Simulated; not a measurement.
Single-point calculation of MoS2

System: MoS2 (R-3m, 3 atoms in the cell).
Method: DFT PBE, scalar-relativistic, plane waves, PAW, spin-polarised.

The structure derives from an entry of the Crystallography Open Database. It belongs to a series of runs on one base structure; here: states of the whole zone by energy, transport at constant relaxation time.

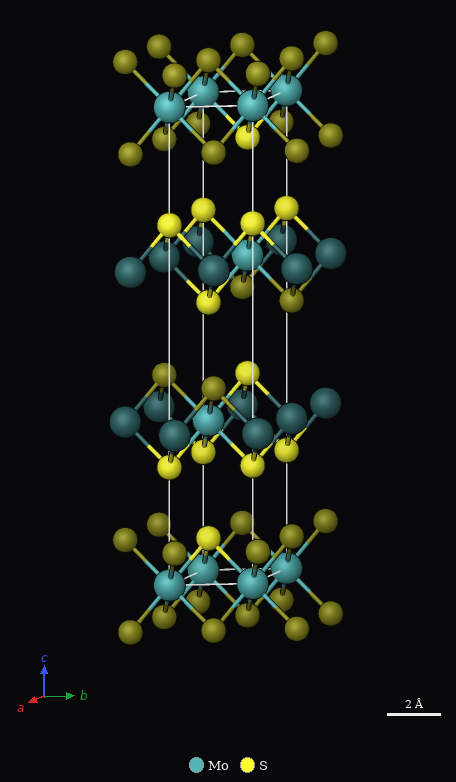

**Figure 1.** The structure (ball-and-stick view of the cell 3 times as large as that of the calculation, set on its symmetry axes, seen slightly off an axis; neighbours outside the cell are drawn fainter). An atom can appear more than once, as a periodic image. Near neighbours in the periodic cell (some may lie outside the picture): Mo has 6 S at 2.42 Å; S has 3 Mo at 2.42 Å.

**The input**
```yaml
crystal:
  lattice:
    - [1.5816035834, 0.9131392546, 6.1451672669]
    - [-1.5816035834, 0.9131392546, 6.1451672669]
    - [0.0, -1.8262785093, 6.1451672669]
  atoms:
    - { symbol: Mo, position: [0.0, 0.0, 0.0], spin: 0.05 }
    - { symbol: S, position: [0.753203631, 0.753203631, 0.753203631] }
    - { symbol: S, position: [0.246796369, 0.246796369, 0.246796369] }
basis:
  ecutwfc: 420
  ecutrho_ratio: 4
kpoints:
  mp_grid: { grid: [12, 12, 12] }
hamiltonian:
  xc: pbe
scf:
  occupations: { method: gaussian, width: 0.05 }
  lower_state_search: "off"
output:
  forces: true
  stress: true
  eigenvalues: true
  populations: true
  states_by_energy: { minimum_broadening: 0.05 }
magnetization:
  spin_polarized: true
checkpoint:
  read: start.run
  write: ck
  compress: false
  write_wavefunctions: false
  write_every: 100000
```

Hardware: 4 threads of Arm Neoverse V2, 24 GiB of memory available, shared host.

Run as:
```bash
dft run input.yaml --threads 4 --pin off --max-ram 9216MiB --backend cpu --events-out ev --progress --plain --runs-dir out
```

**What the program printed**
```
basis.fft_grid_basis auto: the FFT boxes are laid along the combinations [[1, 0, -1], [0, 1, -1], [0, 0, 1]] of the cell's own vectors, 3.163, 3.163 and 6.411 Å long. The dense box has 24×24×45 points. Along the cell's own vectors, as sized, it would have 45×45×45, 3.52 times as many. Of the 12 symmetry operations that the crystal satisfies within crystal.symmetry.tolerance (time reversal apart; of a slab, those that keep its plane) the dense box along the cell's own vectors carries 12, and the one as laid loses 8 of those. basis.fft_grid_basis: typed keeps the cell's own vectors: state it where this run's energies or levels are differenced outside the engine with another run's, or held beside a run that keeps those vectors.
Engine: dft, aarch64-unknown-linux-gnu
Pseudopotentials: kind: paw
Pseudopotential: Mo, paw, valence charge 14, recommended cutoff 420 eV (normal), Mo.paw
Pseudopotential: S, paw, valence charge 6, recommended cutoff 420 eV (normal), S.paw
Functional definition: PBE
  parameter kappa = 0.804
  parameter beta = 0.06672455060314922
  exchange = pbe_x(kappa = kappa, mu = beta*pi^2/3)
  correlation = pbe_c(beta = beta)
Crystal: 3 atoms, lattice volume = 53.250 Å³
Basis set: ecut = 420 eV, 1011 PW (Γ), FFT grids on a1−a3, a2−a3, a3, exchange–correlation on 48×48×90 points (8 copies of the dense FFT grid, shifted against one another)
Bands: 18, of which v1, the nominal top of the filled ones, is band 13 counted from 1 (12 counted from 0)
Symmetry: 12 space group operations
Space group: R-3m (ITA 166), of the structure as read, at distance tolerance 3.8e-5 Å
Magnetic group: BNS 166.97 (UNI 1327), of the structure as read, at distance tolerance 3.8e-5 Å
k-points: 189 of 1728
Non-local potential: Mo, projectors of the file, l = 0: 3, l = 1: 2, l = 2: 2, l = 3: 1
Non-local potential: S, projectors of the file, l = 0: 2, l = 1: 2, l = 2: 2
PAW form: soft (Blöchl's): semilocal exchange-correlation on the pseudo side does not see the compensation charge
PAW one-centre angular grid: Mo, 590 points (default); XC on 64 Gauss nodes
PAW one-centre angular grid: S, 110 points (default); XC on 64 Gauss nodes
Initial density: read from a saved state, or passed on in memory by an earlier SCF of this step, an earlier step, the calling program or the single point that the run made first
Starting moments: Σ|m| = 0.05 μB on 1 of 3 sites; this step starts from the density that it was given
Initial wavefunctions: pseudopotential atomic-orbital guess
Functional: x = pbe(κ = 0.804, μ = 0.2195149727645171), c = pbe(β = 0.06672455060314922)
iter 1 solved again at ethr=2.83e-7 eV; its pass at ethr=3.10e-3 eV (dr2=7.36e-5 eV) is discarded
SCF iter   1: F=—  HF=-6761.960749 eV  |F-HF|=—  |Δ(HF+E_count)|=         —  Δρ=3.59e-7 (↑3.59e-7 ↓3.59e-7)  dr2=4.04e-10  dr2_m=6.75e-17  M=0.000 μB ∫|m|=0.000 μB  β_m=0.30  ethr=2.83e-7  ⟨swp⟩=3.2  Hψ=55176  notcnv=0
eigensolver tolerance schedule: the retry pair's looser diagonalisation over-reported the residual by 182116.16 of it (diagonalisation noise at an unbounded share of the residual, at the tolerance the schedule requests for it); recorded, not acted on — ethr = c·dr2/N_el stays at c = 1.0e-1
preconditioner: auto → Kerker (q_TF=auto, 2.421 Å⁻¹)  [metal: Δε(μ)=0.004 eV  Ē_g=8.830 eV  σ=0.050 eV  W_gap=0.05  n_scr=16 (ndim 8)  ℏωp=21.6 eV  f_vac=0.008  D(μ)=1.28/eV (n_scr^D=4)]
spin=Collinear: Kerker preconditioning applied to the charge; magnetization (m = ρ↑ − ρ↓) channel mixes plain (no charge-response kernel on spin).
SCF iter   2: F=-6761.960749 eV  HF=-6761.960749 eV  |F-HF|=1.82e-12  |Δ(HF+E_count)|=   3.70e-8  Δρ=1.20e-7 (↑1.20e-7 ↓1.20e-7)  dr2=3.20e-11  dr2_m=2.08e-17  M=0.000 μB ∫|m|=0.000 μB  ethr=1.56e-12  ⟨swp⟩=6.6  Hψ=29406  notcnv=0
WARN: the starting moments were not kept: the SCF closed with an absolute magnetisation of 5.0e-9 μB, where they sum to 0.05 μB in size (1 site). That is at most 0.1 of that sum. Measured as dr2_m measures the in/out step, that magnetisation stands 7.5e-18 eV from none, at or under the dr2_threshold of 1.0e-7 eV: it is no larger than a step whose dr2_m would equal this threshold. The system may hold no moment; this SCF shows only that its start led to no more than that. This SCF took its magnetisation from a saved state (the deck's checkpoint.read, a session's seed or a resume), or from the single point or search that the run made first, and not from the starting moments. Where the run's atoms have moved since that state, how it is taken is a key of its own (checkpoint.density_extrapolation: follow_atoms, where typed, takes the whole of its magnetisation to them with its atoms, but for some exceptions; the density_extrapolation keyword of a session's seed is the same key). To be rid of a resumed run's state, run its deck in a fresh run directory. To be rid of the state of a single point that the run made first, give starting moments in the input or, where a deck that gives them still makes one, type scf.lower_state_search: off. To try another start, run it without that state.
SCF 1 converged in 2 iterations: F = -6761.960749 eV  dr2 = 3.20e-11
  greatest PAW one-centre occupation: 0.998 electrons in one spin orbital (limit 2), on the Mo atom at site 0 (counted from 0), in its partial waves of l = 0
NSCF: frozen V_eff on 8 k-points
SCF converged after 2 iterations
Magnetization: 0.0000 μB (13.0000 up, 13.0000 down)
Absolute magnetization: 0.0000 μB (∫|ρ↑−ρ↓|, with the PAW one-centre terms)
Spin contamination: 0.0000 ħ² per cell (⟨S²⟩ above its minimum at these occupations)
Per-site moments (μB) at R_I (Å): [(3.453403347387289e-9, 1.0002969653564369), (-7.473353532416998e-11, 1.0002969653564369), (-7.473350821010719e-11, 1.0002969653564373)]
Free energy (F): -6761.960749 eV
Harris-Foulkes:  -6761.960749 eV  (|F-HF|=1.82e-12)
Internal energy: -6761.959147 eV  (E = F + TS)
E sigma→0 (E₀):  -6761.959948 eV
Entropy (-TS):   -0.001602 eV (-0.534 meV/atom)
Fermi energy:    11.162006 eV
--- Per-component energies (eV) ---
  E_band       = -152.599452
  E_kinetic    = 655.155054
  E_local      = -1904.170516  (includes V_loc(G=0)·N_el)
  E_nonlocal   = 199.499840
  E_hartree    = 727.317256
  E_xc         = -377.980877
  E_vxc        = -404.332660  (∫ρ·V_xc dr)
  E_paw        = -4401.553265  (= ΣΔE_a)
  E_vpaw       = -153.385828  (= ΣTr[D̂ρ^β])
  E_aug_tail   = 0.000047  (compensation charges beyond the density's cutoff)
  E_ewald      = -1660.226686
  E_smearing   = -0.001602  (= −TS)
  E_closure    = 0.000000  (closes the sum)
  Σ components = -6761.960749   (vs F -6761.960749, Δ=0.00e0)
--- Forces (eV/Å), atoms counted from 1 ---
  atom   1  Mo    -0.00000000     0.00000000    -0.00000000
  atom   2  S      0.00000000     0.00000000    -0.00941188
  atom   3  S      0.00000000    -0.00000000     0.00941188
  max |Σ_I F_I| component: 1.73e-18 eV/Å
--- Stress (GPa, compression-positive) ---
        1.797872       0.000000       0.000000
        0.000000       1.797872      -0.000000
        0.000000      -0.000000       1.846074
  P = ⅓ Tr σ = 1.8139 GPa (18.139 kbar)
--- Band table (eV; the first three rows and the last of 378) ---
  k-point 0 ↑: bands = ["-50.5702", "-24.6416", "-24.5204", "-24.5204", "-3.8697", "-2.3404", "4.2081", "7.4194", "7.4194", "9.4832", "9.7354", "10.3238", "10.3238", "11.1111", "11.1111", "14.3257", "14.3257", "17.4487"]
  k-point 1 ↑: bands = ["-50.5675", "-24.6363", "-24.5471", "-24.5265", "-3.7573", "-2.3129", "4.3571", "7.1253", "7.4793", "9.5108", "9.6019", "9.9470", "9.9946", "11.2185", "11.4752", "14.0218", "14.2586", "17.9746"]
  k-point 2 ↑: bands = ["-50.5602", "-24.6232", "-24.6184", "-24.5431", "-3.4371", "-2.2312", "4.7599", "6.6027", "7.5909", "8.3847", "9.4925", "9.4962", "9.9403", "11.3647", "11.9034", "13.7732", "14.1619", "18.6447"]
  k-point 188 ↓: bands = ["-50.5702", "-24.6417", "-24.5204", "-24.5204", "-3.5443", "-2.8345", "5.3236", "7.1485", "7.4416", "7.4416", "10.3378", "10.3378", "10.9587", "10.9813", "10.9813", "14.4629", "14.4629", "17.4878"]
--- Löwdin populations: 3 sites ---
  site symbol       q [e]    m [muB]
     0     Mo     13.6527     0.0000
     1      S      6.0763    -0.0000
     2      S      6.0763    -0.0000
  spilling = 0.007490 (of n_electrons = 26.000000)
```

**File populations.tsv**
```
# site	symbol	l	j	q_up	q_dn
# orbitals = lowdin
# n_electrons = 26.000000
# spilling = 0.007490
0	Mo	0_4S	-	0.983420	0.983420
0	Mo	0_5S	-	0.257026	0.257026
0	Mo	1_4P	-	2.997838	2.997838
0	Mo	2_4D	-	2.588043	2.588043
1	S	0_3S	-	0.892516	0.892516
1	S	1_3P	-	2.145637	2.145637
2	S	0_3S	-	0.892516	0.892516
2	S	1_3P	-	2.145637	2.145637
```

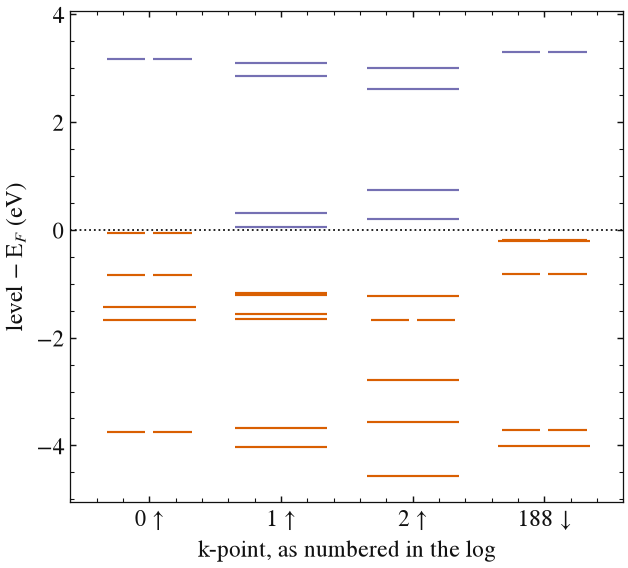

**Figure 2.** Kohn–Sham levels near the Fermi level (dotted) at the few k-points that the log prints; levels within 0.02 eV of each other stand side by side. The system is metallic on the full mesh.

**Key numbers**

| quantity | value |
| --- | --- |
| outcome | converged |
| space group (tolerance 0.01 Å) | R-3m (166) |
| electrons treated | 26 |
| free energy | −6761.9607 eV |
| Fermi energy | 11.162 eV |
| gap on the k-point mesh | none (metallic) |
| net moment of the cell | 0.00 μB |
| integrated absolute moment | 0.00 μB |
| pressure | 1.81 GPa |
| largest force (length of the vector) | 0.009 eV/Å |
| wall time | 4.5 min (CPU time 15 min) |
| peak memory | 1.3 GiB |

**Remarks**

Warnings of the run: some starting moments were not kept; the state was not tested for a lower one.
